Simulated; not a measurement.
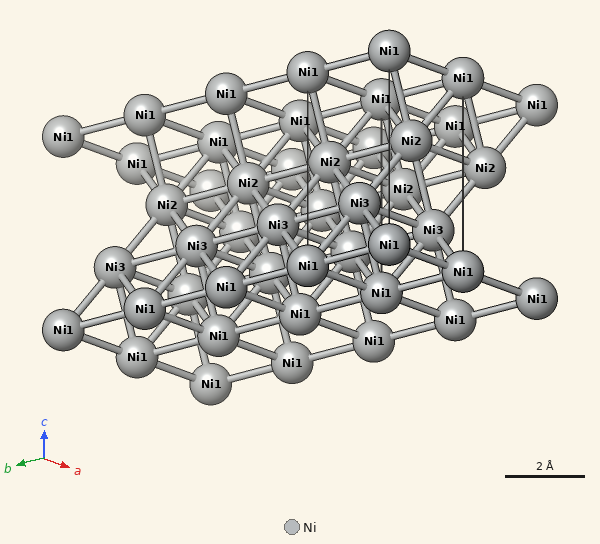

Fig. 1: The input geometry (ball-and-stick view of the reduced cell, repeated 2 × 4 × 1, seen at an oblique angle; atoms are numbered from 1 in the order of the input).

Run report: Ni, geometry relaxation (part 1 of 4)

The run: geometry relaxation of Ni (Immm, 3 atoms in the cell). Method and program: DFT, LDA, plane waves, PAW, Ueff = 8 eV on Ni d, spin-polarised.

The structure derives from a Materials Project entry. Figures and captions count atoms from 1; the log counts them from 0 in places.

Input file
```yaml
crystal:
  lattice:
    - [3.9621891213, 0.0, 0.0]
    - [0.0, 5.603381592, 0.0]
    - [-1.9810945606, 0.0, 1.2959272772]
  atoms:
    - { symbol: Ni, position: [0.0, 0.0, 0.0], spin: 0.7 }
    - { symbol: Ni, position: [0.3333333333, 0.6666666667, 0.0], spin: 0.7 }
    - { symbol: Ni, position: [0.6666666667, 0.3333333333, 0.0], spin: 0.7 }
basis:
  ecutwfc: 420
  ecutrho_ratio: 6
kpoints:
  mp_grid: { grid: [9, 6, 26] }
hamiltonian:
  xc: lda
  hubbard: { sites: [{ species: Ni, l: d, u_eff: 8.0 }], double_counting: amf }
scf:
  occupations: { method: gaussian, width: 0.1 }
output:
  forces: true
  eigenvalues: true
  stress: true
magnetization:
  spin_polarized: true
relax:
  adjacent_minimum: "off"
  f_tol: 0.01
  max_steps: 50
  cell: { fix: [a, b, gamma], stress_tol: 0.1 }
```

Machine: 4 threads of Intel Xeon @ 2.90GHz (Ice Lake), 192 GiB of memory available, shared host.

Run as:
```bash
dft run input.yaml --threads 4 --pin off --max-ram 8192MiB --backend cpu --events-out ev --progress --plain --runs-dir out
```

Log
```
Warning: crystal.symmetry: narrowed to the stabiliser of the k-point mesh — unitary ops 12 → 6; excluded 6 operations that carry a point of the 9×6×26 mesh (shift [0, 0, 0]) off the mesh (the run samples exactly the mesh kpoints.mp_grid names, as under crystal.symmetry.detect: false, and its converged state has the mesh's symmetry, not the crystal's; ε∞, the Born charges and the force constants of a linear response (`dielectric:` by the response, `phonons.method: dfpt`) are averaged over those of the crystal's operations that the state keeps within a tolerance, where `mesh_tensors`, `unaveraged_element` or `gamma_mean_max_change_ev_ang2` stands beside them; a row that `dielectric.field_direction` solves alone is averaged likewise, with nothing beside; a Γ-centred mesh of equal divisions is mapped onto itself by every operation and keeps the whole group, as does a half-shifted one under kpoints.further_shifts: images)
Ni: projections on atomic orbitals take those of the free atom [Ne] 3s2 3p6 3d8 4s2, of charge +0.00 (hamiltonian.pseudopotentials.projection_atoms); the dataset's partial waves leave at most 1.6e-6 of an orbital's norm unspanned inside its sphere
Engine: dft, x86_64-unknown-linux-gnu
Pseudopotentials: kind: paw
Pseudopotential: Ni, paw, valence charge 18, recommended cutoff 420 eV (normal), Ni.paw
Functional definition: SPW92
  exchange = slater_x
  correlation = pw_c
Crystal: 3 atoms, lattice volume = 28.772 Å³
Basis set: ecut = 420 eV, 553 PW (Γ)
Bands: 34, of which v1, the nominal top of the filled ones, is band 27 counted from 1 (26 counted from 0)
Symmetry: 6 space group operations
k-points: 704 of 1404
Non-local potential: Ni, projectors of the file, l = 0: 3, l = 1: 2, l = 2: 3, l = 3: 1
PAW form: soft (Blöchl's): semilocal exchange-correlation on the pseudo side does not see the compensation charge
PAW frozen core: Ni, regenerated for the run's functional, and the local potential with it (the file was generated under x = pbe(κ = 0.804, μ = 0.2195149727645171), c = pbe(β = 0.06672455060314922))
PAW one-centre angular grid: Ni, 590 points (default); XC on 64 Gauss nodes
Initial density: superposition of atomic densities (chi_scale 0.1, normalization cell)
Starting moments: Σ|m| = 2.1 μB on 3 of 3 sites
Initial wavefunctions: pseudopotential atomic-orbital guess
Functional: x = slater, c = lda
iter 1 solved again at ethr=1.92e-4 eV; its pass at ethr=3.10e-3 eV (dr2=1.04e-1 eV) is discarded
SCF iter   1: F=—  HF=-17319.880691 eV  |F-HF|=—  |Δ(HF+E_count)|=         —  Δρ=2.76e-2 (↑1.26e-2 ↓2.76e-2)  dr2=1.04e-1  dr2_m=3.13e-2  M=1.753 μB ∫|m|=1.815 μB  β_m=0.30  ethr=1.92e-4  ⟨swp⟩=1.1  Hψ=213500  notcnv=0
preconditioner: auto → none  [metal: Δε(μ)=0.001 eV  Ē_g=10.569 eV  σ=0.100 eV  W_gap=0.00  n_scr=8 (ndim 8)  ℏωp=37.9 eV  f_vac=0.000  D(μ)=4.15/eV (n_scr^D=56)  sad-step TF]
SCF iter   2: F=—  HF=-17319.960083 eV  |F-HF|=—  |Δ(HF+E_count)|=   7.94e-2  Δρ=2.28e-2 (↑9.28e-3 ↓2.28e-2)  dr2=3.18e-2  dr2_m=2.91e-2  M=1.738 μB ∫|m|=1.825 μB  β_m=0.30  ethr=1.92e-4  ⟨swp⟩=2.0  Hψ=75591  notcnv=0
SCF iter   3: F=—  HF=-17320.066421 eV  |F-HF|=—  |Δ(HF+E_count)|=   1.06e-1  Δρ=1.97e-2 (↑8.17e-3 ↓1.97e-2)  dr2=2.00e-2  dr2_m=2.60e-2  M=1.762 μB ∫|m|=1.868 μB  β_m=0.30  ethr=5.88e-5  ⟨swp⟩=1.8  Hψ=59411  notcnv=0  defer=75
SCF iter   4: F=—  HF=-17320.154192 eV  |F-HF|=—  |Δ(HF+E_count)|=   8.78e-2  Δρ=1.08e-2 (↑1.08e-2 ↓8.68e-3)  dr2=4.92e-3  dr2_m=2.22e-2  M=1.783 μB ∫|m|=1.906 μB  β_m=1.00  ethr=3.71e-5  ⟨swp⟩=2.0  Hψ=92482  notcnv=0  defer=120
SCF iter   5: F=—  HF=-17320.221279 eV  |F-HF|=—  |Δ(HF+E_count)|=   6.71e-2  Δρ=6.64e-3 (↑5.04e-3 ↓6.64e-3)  dr2=1.97e-3  dr2_m=5.43e-3  M=1.822 μB ∫|m|=1.983 μB  β_m=1.00  ethr=9.11e-6  ⟨swp⟩=2.1  Hψ=89277  notcnv=0  defer=752
SCF iter   6: F=—  HF=-17320.273564 eV  |F-HF|=—  |Δ(HF+E_count)|=   5.23e-2  Δρ=4.33e-3 (↑2.85e-3 ↓4.33e-3)  dr2=5.03e-4  dr2_m=2.68e-3  M=1.862 μB ∫|m|=2.035 μB  β_m=1.00  ethr=3.64e-6  ⟨swp⟩=2.1  Hψ=84809  notcnv=0  defer=1209
SCF iter   7: F=—  HF=-17320.315587 eV  |F-HF|=—  |Δ(HF+E_count)|=   4.20e-2  Δρ=5.11e-3 (↑1.98e-3 ↓5.11e-3)  dr2=1.34e-3  dr2_m=2.37e-3  M=1.902 μB ∫|m|=2.081 μB  β_m=1.00  ethr=9.31e-7  ⟨swp⟩=2.1  Hψ=67326  notcnv=0  defer=1208
SCF iter   8: F=—  HF=-17320.349955 eV  |F-HF|=—  |Δ(HF+E_count)|=   3.44e-2  Δρ=5.65e-3 (↑1.86e-3 ↓5.65e-3)  dr2=2.46e-3  dr2_m=2.04e-3  M=1.937 μB ∫|m|=2.121 μB  β_m=1.00  ethr=9.31e-7  ⟨swp⟩=1.8  Hψ=63275  notcnv=0  defer=1194
SCF iter   9: F=—  HF=-17320.380104 eV  |F-HF|=—  |Δ(HF+E_count)|=   3.01e-2  Δρ=7.47e-3 (↑3.00e-3 ↓7.47e-3)  dr2=5.70e-3  dr2_m=2.03e-3  M=1.969 μB ∫|m|=2.158 μB  β_m=1.00  ethr=9.31e-7  ⟨swp⟩=1.9  Hψ=55287  notcnv=0  defer=1191
SCF iter  10: F=—  HF=-17320.408978 eV  |F-HF|=—  |Δ(HF+E_count)|=   2.89e-2  Δρ=9.66e-3 (↑4.75e-3 ↓9.66e-3)  dr2=1.04e-2  dr2_m=2.15e-3  M=1.996 μB ∫|m|=2.189 μB  β_m=1.00  ethr=9.31e-7  ⟨swp⟩=2.0  Hψ=59843  notcnv=0  defer=1191
SCF iter  11: F=—  HF=-17320.439292 eV  |F-HF|=—  |Δ(HF+E_count)|=   3.03e-2  Δρ=1.22e-2 (↑6.61e-3 ↓1.22e-2)  dr2=1.82e-2  dr2_m=2.46e-3  M=2.020 μB ∫|m|=2.215 μB  β_m=1.00  ethr=9.31e-7  ⟨swp⟩=1.9  Hψ=56133  notcnv=0  defer=1190
SCF iter  12: F=—  HF=-17320.474380 eV  |F-HF|=—  |Δ(HF+E_count)|=   3.51e-2  Δρ=1.51e-2 (↑8.57e-3 ↓1.51e-2)  dr2=2.83e-2  dr2_m=3.07e-3  M=2.038 μB ∫|m|=2.236 μB  β_m=0.30  ethr=9.31e-7  ⟨swp⟩=1.9  Hψ=66175  notcnv=0  defer=1222
Mixer restart at iter 12: flushing history
spin-set hold released at iteration 12 (site moments contracting): the magnetisation degrees of freedom join the quasi-Newton model from the next iteration; the mixer history was flushed
SCF iter  13: F=—  HF=-17320.507625 eV  |F-HF|=—  |Δ(HF+E_count)|=   3.32e-2  Δρ=1.59e-2 (↑5.37e-3 ↓1.59e-2)  dr2=2.14e-2  dr2_m=8.25e-3  M=2.055 μB ∫|m|=2.253 μB  β_m=0.65  ethr=9.31e-7  ⟨swp⟩=2.0  Hψ=87156  notcnv=0  defer=1327
SCF iter  14: F=—  HF=-17320.589405 eV  |F-HF|=—  |Δ(HF+E_count)|=   8.18e-2  Δρ=1.86e-2 (↑2.73e-3 ↓1.86e-2)  dr2=1.70e-2  dr2_m=2.35e-2  M=2.099 μB ∫|m|=2.291 μB  β_m=0.82  ethr=9.31e-7  ⟨swp⟩=2.3  Hψ=92812  notcnv=0  defer=1577
SCF iter  15: F=—  HF=-17320.567183 eV  |F-HF|=—  |Δ(HF+E_count)|=   2.22e-2  Δρ=2.20e-2 (↑7.47e-3 ↓2.20e-2)  dr2=8.96e-2  dr2_m=2.29e-2  M=2.112 μB ∫|m|=2.313 μB  β_m=0.91  ethr=9.31e-7  ⟨swp⟩=3.0  Hψ=116324  notcnv=0  defer=2043
SCF iter  16: F=—  HF=-17320.517091 eV  |F-HF|=—  |Δ(HF+E_count)|=   5.01e-2  Δρ=1.50e-2 (↑5.40e-3 ↓1.50e-2)  dr2=1.08e-2  dr2_m=2.01e-2  M=2.095 μB ∫|m|=2.308 μB  β_m=0.27  ethr=9.31e-7  ⟨swp⟩=3.1  Hψ=127100  notcnv=0  defer=2234
SCF iter  17: F=—  HF=-17320.485964 eV  |F-HF|=—  |Δ(HF+E_count)|=   3.11e-2  Δρ=1.23e-2 (↑6.76e-3 ↓1.23e-2)  dr2=2.20e-3  dr2_m=2.26e-2  M=2.108 μB ∫|m|=2.325 μB  β_m=0.98  ethr=9.31e-7  ⟨swp⟩=2.0  Hψ=88065  notcnv=0  defer=2150
SCF iter  18: F=—  HF=-17320.460971 eV  |F-HF|=—  |Δ(HF+E_count)|=   2.50e-2  Δρ=1.18e-2 (↑1.28e-3 ↓1.18e-2)  dr2=6.34e-3  dr2_m=1.04e-2  M=2.135 μB ∫|m|=2.355 μB  β_m=0.30  ethr=9.31e-7  ⟨swp⟩=2.2  Hψ=89747  notcnv=0  defer=2097
SCF iter  19: F=—  HF=-17320.421881 eV  |F-HF|=—  |Δ(HF+E_count)|=   3.91e-2  Δρ=5.85e-3 (↑4.12e-3 ↓5.85e-3)  dr2=6.86e-4  dr2_m=5.64e-3  M=2.137 μB ∫|m|=2.354 μB  β_m=0.99  ethr=9.31e-7  ⟨swp⟩=2.2  Hψ=87756  notcnv=0  defer=2023
SCF iter  20: F=—  HF=-17320.441499 eV  |F-HF|=—  |Δ(HF+E_count)|=   1.96e-2  Δρ=9.21e-3 (↑1.05e-3 ↓9.21e-3)  dr2=3.72e-3  dr2_m=6.22e-3  M=2.183 μB ∫|m|=2.403 μB  β_m=1.00  ethr=9.31e-7  ⟨swp⟩=2.6  Hψ=104182  notcnv=0  defer=2039
SCF iter  21: F=—  HF=-17320.417564 eV  |F-HF|=—  |Δ(HF+E_count)|=   2.39e-2  Δρ=6.93e-3 (↑5.64e-4 ↓6.93e-3)  dr2=2.78e-3  dr2_m=3.57e-3  M=2.165 μB ∫|m|=2.394 μB  β_m=1.00  ethr=9.31e-7  ⟨swp⟩=2.1  Hψ=91225  notcnv=0  defer=2060
SCF iter  22: F=—  HF=-17320.414913 eV  |F-HF|=—  |Δ(HF+E_count)|=   2.65e-3  Δρ=5.70e-3 (↑4.30e-4 ↓5.70e-3)  dr2=1.42e-3  dr2_m=2.38e-3  M=2.156 μB ∫|m|=2.380 μB  β_m=1.00  ethr=9.31e-7  ⟨swp⟩=2.1  Hψ=79335  notcnv=0  defer=2074
SCF iter  23: F=—  HF=-17320.420857 eV  |F-HF|=—  |Δ(HF+E_count)|=   5.94e-3  Δρ=6.14e-3 (↑4.55e-4 ↓6.14e-3)  dr2=1.56e-3  dr2_m=2.80e-3  M=2.165 μB ∫|m|=2.383 μB  β_m=1.00  ethr=9.31e-7  ⟨swp⟩=2.0  Hψ=67542  notcnv=0  defer=2081
SCF iter  24: F=—  HF=-17320.423377 eV  |F-HF|=—  |Δ(HF+E_count)|=   2.52e-3  Δρ=6.46e-3 (↑4.85e-4 ↓6.46e-3)  dr2=1.75e-3  dr2_m=3.11e-3  M=2.167 μB ∫|m|=2.384 μB  β_m=1.00  ethr=9.31e-7  ⟨swp⟩=1.2  Hψ=48199  notcnv=0  defer=2089
SCF iter  25: F=—  HF=-17320.416402 eV  |F-HF|=—  |Δ(HF+E_count)|=   6.97e-3  Δρ=6.01e-3 (↑1.38e-3 ↓6.01e-3)  dr2=1.91e-3  dr2_m=2.74e-3  M=2.167 μB ∫|m|=2.386 μB  β_m=1.00  ethr=9.31e-7  ⟨swp⟩=2.1  Hψ=81066  notcnv=0  defer=2093
SCF iter  26: F=—  HF=-17320.420609 eV  |F-HF|=—  |Δ(HF+E_count)|=   4.21e-3  Δρ=6.92e-3 (↑5.58e-4 ↓6.92e-3)  dr2=2.36e-3  dr2_m=3.54e-3  M=2.172 μB ∫|m|=2.391 μB  β_m=1.00  ethr=9.31e-7  ⟨swp⟩=2.1  Hψ=83096  notcnv=0  defer=2102
SCF iter  27: F=—  HF=-17320.423860 eV  |F-HF|=—  |Δ(HF+E_count)|=   3.25e-3  Δρ=7.17e-3 (↑8.38e-4 ↓7.17e-3)  dr2=3.10e-3  dr2_m=3.68e-3  M=2.175 μB ∫|m|=2.392 μB  β_m=0.30  ethr=9.31e-7  ⟨swp⟩=2.0  Hψ=63813  notcnv=0  defer=2107
SCF iter  28: F=—  HF=-17320.424691 eV  |F-HF|=—  |Δ(HF+E_count)|=   8.31e-4  Δρ=6.66e-3 (↑6.19e-4 ↓6.66e-3)  dr2=1.91e-3  dr2_m=3.32e-3  M=2.175 μB ∫|m|=2.388 μB  β_m=0.19  ethr=9.31e-7  ⟨swp⟩=2.1  Hψ=69571  notcnv=0  defer=2106
SCF iter  29: F=—  HF=-17320.426870 eV  |F-HF|=—  |Δ(HF+E_count)|=   2.18e-3  Δρ=6.84e-3 (↑7.12e-4 ↓6.84e-3)  dr2=1.95e-3  dr2_m=3.49e-3  M=2.176 μB ∫|m|=2.390 μB  β_m=1.00  ethr=9.31e-7  ⟨swp⟩=1.9  Hψ=62292  notcnv=0  defer=2108
SCF iter  30: F=—  HF=-17320.419543 eV  |F-HF|=—  |Δ(HF+E_count)|=   7.33e-3  Δρ=6.00e-3 (↑6.21e-4 ↓6.00e-3)  dr2=2.19e-3  dr2_m=2.69e-3  M=2.175 μB ∫|m|=2.390 μB  β_m=1.00  ethr=9.31e-7  ⟨swp⟩=2.0  Hψ=83701  notcnv=0  defer=2112
SCF iter  31: F=—  HF=-17320.419604 eV  |F-HF|=—  |Δ(HF+E_count)|=   6.08e-5  Δρ=5.72e-3 (↑6.33e-4 ↓5.72e-3)  dr2=1.99e-3  dr2_m=2.42e-3  M=2.181 μB ∫|m|=2.398 μB  β_m=0.58  ethr=9.31e-7  ⟨swp⟩=1.7  Hψ=60763  notcnv=0  defer=2121
SCF iter  32: F=—  HF=-17320.419163 eV  |F-HF|=—  |Δ(HF+E_count)|=   4.41e-4  Δρ=5.00e-3 (↑5.77e-4 ↓5.00e-3)  dr2=1.04e-3  dr2_m=1.94e-3  M=2.188 μB ∫|m|=2.409 μB  β_m=1.00  ethr=9.31e-7  ⟨swp⟩=2.1  Hψ=77725  notcnv=0  defer=2121
SCF iter  33: F=—  HF=-17320.426245 eV  |F-HF|=—  |Δ(HF+E_count)|=   7.08e-3  Δρ=5.90e-3 (↑7.25e-4 ↓5.90e-3)  dr2=1.55e-3  dr2_m=2.67e-3  M=2.204 μB ∫|m|=2.428 μB  β_m=1.00  ethr=9.31e-7  ⟨swp⟩=2.1  Hψ=83780  notcnv=0  defer=2110
SCF iter  34: F=—  HF=-17320.417215 eV  |F-HF|=—  |Δ(HF+E_count)|=   9.03e-3  Δρ=4.46e-3 (↑7.01e-4 ↓4.46e-3)  dr2=1.12e-3  dr2_m=1.47e-3  M=2.203 μB ∫|m|=2.428 μB  β_m=0.46  ethr=9.31e-7  ⟨swp⟩=2.1  Hψ=84053  notcnv=0  defer=2083
SCF iter  35: F=—  HF=-17320.411575 eV  |F-HF|=—  |Δ(HF+E_count)|=   5.64e-3  Δρ=2.78e-3 (↑5.17e-4 ↓2.78e-3)  dr2=2.93e-4  dr2_m=6.32e-4  M=2.203 μB ∫|m|=2.431 μB  β_m=1.00  ethr=9.31e-7  ⟨swp⟩=2.2  Hψ=80238  notcnv=0  defer=2067
SCF iter  36: F=—  HF=-17320.409281 eV  |F-HF|=—  |Δ(HF+E_count)|=   2.29e-3  Δρ=1.96e-3 (↑2.22e-4 ↓1.96e-3)  dr2=1.50e-4  dr2_m=2.98e-4  M=2.225 μB ∫|m|=2.455 μB  β_m=1.00  ethr=5.43e-7  ⟨swp⟩=2.1  Hψ=85804  notcnv=0  defer=2058
SCF iter  37: F=—  HF=-17320.410376 eV  |F-HF|=—  |Δ(HF+E_count)|=   1.09e-3  Δρ=2.34e-3 (↑2.49e-4 ↓2.34e-3)  dr2=2.15e-4  dr2_m=4.21e-4  M=2.223 μB ∫|m|=2.452 μB  β_m=1.00  ethr=2.77e-7  ⟨swp⟩=1.9  Hψ=64876  notcnv=0  defer=2047
SCF iter  38: F=—  HF=-17320.409825 eV  |F-HF|=—  |Δ(HF+E_count)|=   5.51e-4  Δρ=2.13e-3 (↑6.18e-4 ↓2.13e-3)  dr2=2.81e-4  dr2_m=3.41e-4  M=2.225 μB ∫|m|=2.454 μB  β_m=1.00  ethr=2.77e-7  ⟨swp⟩=2.0  Hψ=83853  notcnv=0  defer=2045
SCF iter  39: F=—  HF=-17320.409547 eV  |F-HF|=—  |Δ(HF+E_count)|=   2.78e-4  Δρ=2.09e-3 (↑5.57e-4 ↓2.09e-3)  dr2=2.89e-4  dr2_m=3.14e-4  M=2.224 μB ∫|m|=2.453 μB  β_m=1.00  ethr=2.77e-7  ⟨swp⟩=1.7  Hψ=65089  notcnv=0  defer=2044
SCF iter  40: F=—  HF=-17320.408828 eV  |F-HF|=—  |Δ(HF+E_count)|=   7.19e-4  Δρ=1.72e-3 (↑2.30e-4 ↓1.72e-3)  dr2=1.12e-4  dr2_m=2.37e-4  M=2.225 μB ∫|m|=2.455 μB  β_m=0.39  ethr=2.77e-7  ⟨swp⟩=2.0  Hψ=65788  notcnv=0  defer=2043
SCF iter  41: F=—  HF=-17320.409493 eV  |F-HF|=—  |Δ(HF+E_count)|=   6.66e-4  Δρ=1.98e-3 (↑3.07e-4 ↓1.98e-3)  dr2=1.57e-4  dr2_m=3.09e-4  M=2.225 μB ∫|m|=2.454 μB  β_m=1.00  ethr=2.07e-7  ⟨swp⟩=2.1  Hψ=65043  notcnv=0  defer=2043
SCF iter  42: F=—  HF=-17320.408798 eV  |F-HF|=—  |Δ(HF+E_count)|=   6.95e-4  Δρ=1.72e-3 (↑4.47e-4 ↓1.72e-3)  dr2=2.36e-4  dr2_m=2.01e-4  M=2.225 μB ∫|m|=2.454 μB  β_m=0.93  ethr=2.07e-7  ⟨swp⟩=2.1  Hψ=78154  notcnv=0  defer=2043
SCF iter  43: F=—  HF=-17320.408233 eV  |F-HF|=—  |Δ(HF+E_count)|=   5.65e-4  Δρ=1.36e-3 (↑2.20e-4 ↓1.36e-3)  dr2=9.44e-5  dr2_m=1.30e-4  M=2.226 μB ∫|m|=2.456 μB  β_m=1.00  ethr=2.07e-7  ⟨swp⟩=2.1  Hψ=78266  notcnv=0  defer=2041
SCF iter  44: F=—  HF=-17320.408385 eV  |F-HF|=—  |Δ(HF+E_count)|=   1.52e-4  Δρ=1.45e-3 (↑3.25e-4 ↓1.45e-3)  dr2=1.47e-4  dr2_m=1.40e-4  M=2.226 μB ∫|m|=2.455 μB  β_m=1.00  ethr=1.75e-7  ⟨swp⟩=1.8  Hψ=59117  notcnv=0  defer=2040
SCF iter  45: F=—  HF=-17320.408431 eV  |F-HF|=—  |Δ(HF+E_count)|=   4.58e-5  Δρ=1.47e-3 (↑3.23e-4 ↓1.47e-3)  dr2=1.31e-4  dr2_m=1.50e-4  M=2.227 μB ∫|m|=2.456 μB  β_m=0.80  ethr=1.75e-7  ⟨swp⟩=1.0  Hψ=45798  notcnv=0  defer=2039
SCF iter  46: F=—  HF=-17320.408150 eV  |F-HF|=—  |Δ(HF+E_count)|=   2.80e-4  Δρ=1.27e-3 (↑3.23e-4 ↓1.27e-3)  dr2=1.09e-4  dr2_m=1.16e-4  M=2.225 μB ∫|m|=2.455 μB  β_m=1.00  ethr=1.75e-7  ⟨swp⟩=1.2  Hψ=46745  notcnv=0  defer=2039
SCF iter  47: F=—  HF=-17320.408043 eV  |F-HF|=—  |Δ(HF+E_count)|=   1.07e-4  Δρ=1.27e-3 (↑2.16e-4 ↓1.27e-3)  dr2=9.83e-5  dr2_m=1.15e-4  M=2.223 μB ∫|m|=2.453 μB  β_m=0.68  ethr=1.75e-7  ⟨swp⟩=1.1  Hψ=46594  notcnv=0  defer=2041
SCF iter  48: F=—  HF=-17320.408023 eV  |F-HF|=—  |Δ(HF+E_count)|=   1.97e-5  Δρ=1.25e-3 (↑1.79e-4 ↓1.25e-3)  dr2=7.93e-5  dr2_m=1.14e-4  M=2.223 μB ∫|m|=2.453 μB  β_m=0.56  ethr=1.75e-7  ⟨swp⟩=1.1  Hψ=46968  notcnv=0  defer=2040
SCF iter  49: F=—  HF=-17320.408146 eV  |F-HF|=—  |Δ(HF+E_count)|=   1.22e-4  Δρ=1.36e-3 (↑1.13e-4 ↓1.36e-3)  dr2=7.39e-5  dr2_m=1.41e-4  M=2.224 μB ∫|m|=2.453 μB  β_m=0.48  ethr=1.47e-7  ⟨swp⟩=2.2  Hψ=65271  notcnv=0  defer=2040
SCF iter  50: F=—  HF=-17320.408027 eV  |F-HF|=—  |Δ(HF+E_count)|=   1.18e-4  Δρ=1.28e-3 (↑1.51e-4 ↓1.28e-3)  dr2=8.46e-5  dr2_m=1.20e-4  M=2.223 μB ∫|m|=2.454 μB  β_m=1.00  ethr=1.37e-7  ⟨swp⟩=2.2  Hψ=66326  notcnv=0  defer=2040
SCF iter  51: F=—  HF=-17320.408078 eV  |F-HF|=—  |Δ(HF+E_count)|=   5.10e-5  Δρ=1.42e-3 (↑3.43e-4 ↓1.42e-3)  dr2=1.94e-4  dr2_m=1.27e-4  M=2.222 μB ∫|m|=2.453 μB  β_m=0.58  ethr=1.37e-7  ⟨swp⟩=2.1  Hψ=69446  notcnv=0  defer=2039
SCF iter  52: F=—  HF=-17320.408333 eV  |F-HF|=—  |Δ(HF+E_count)|=   2.55e-4  Δρ=1.49e-3 (↑2.88e-4 ↓1.49e-3)  dr2=1.67e-4  dr2_m=1.48e-4  M=2.223 μB ∫|m|=2.453 μB  β_m=0.91  ethr=1.37e-7  ⟨swp⟩=2.1  Hψ=66380  notcnv=0  defer=2038
SCF iter  53: F=—  HF=-17320.407842 eV  |F-HF|=—  |Δ(HF+E_count)|=   4.91e-4  Δρ=1.24e-3 (↑3.26e-4 ↓1.24e-3)  dr2=1.70e-4  dr2_m=9.38e-5  M=2.223 μB ∫|m|=2.454 μB  β_m=0.78  ethr=1.37e-7  ⟨swp⟩=2.1  Hψ=76429  notcnv=0  defer=2036
SCF iter  54: F=—  HF=-17320.407510 eV  |F-HF|=—  |Δ(HF+E_count)|=   3.32e-4  Δρ=7.11e-4 (↑6.83e-5 ↓7.11e-4)  dr2=2.15e-5  dr2_m=3.81e-5  M=2.224 μB ∫|m|=2.455 μB  β_m=1.00  ethr=1.37e-7  ⟨swp⟩=2.3  Hψ=84651  notcnv=0  defer=2036
SCF iter  55: F=—  HF=-17320.407508 eV  |F-HF|=—  |Δ(HF+E_count)|=   2.52e-6  Δρ=7.45e-4 (↑8.13e-5 ↓7.45e-4)  dr2=2.90e-5  dr2_m=4.08e-5  M=2.224 μB ∫|m|=2.454 μB  β_m=1.00  ethr=3.97e-8  ⟨swp⟩=2.0  Hψ=66049  notcnv=0  defer=2037
```

Timing: the run behind this (3 atoms in its input) took 6 min of wall time on 4 threads of Intel Xeon Platinum 8375C (Ice Lake). The machine was shared with other jobs. The program was a development build.
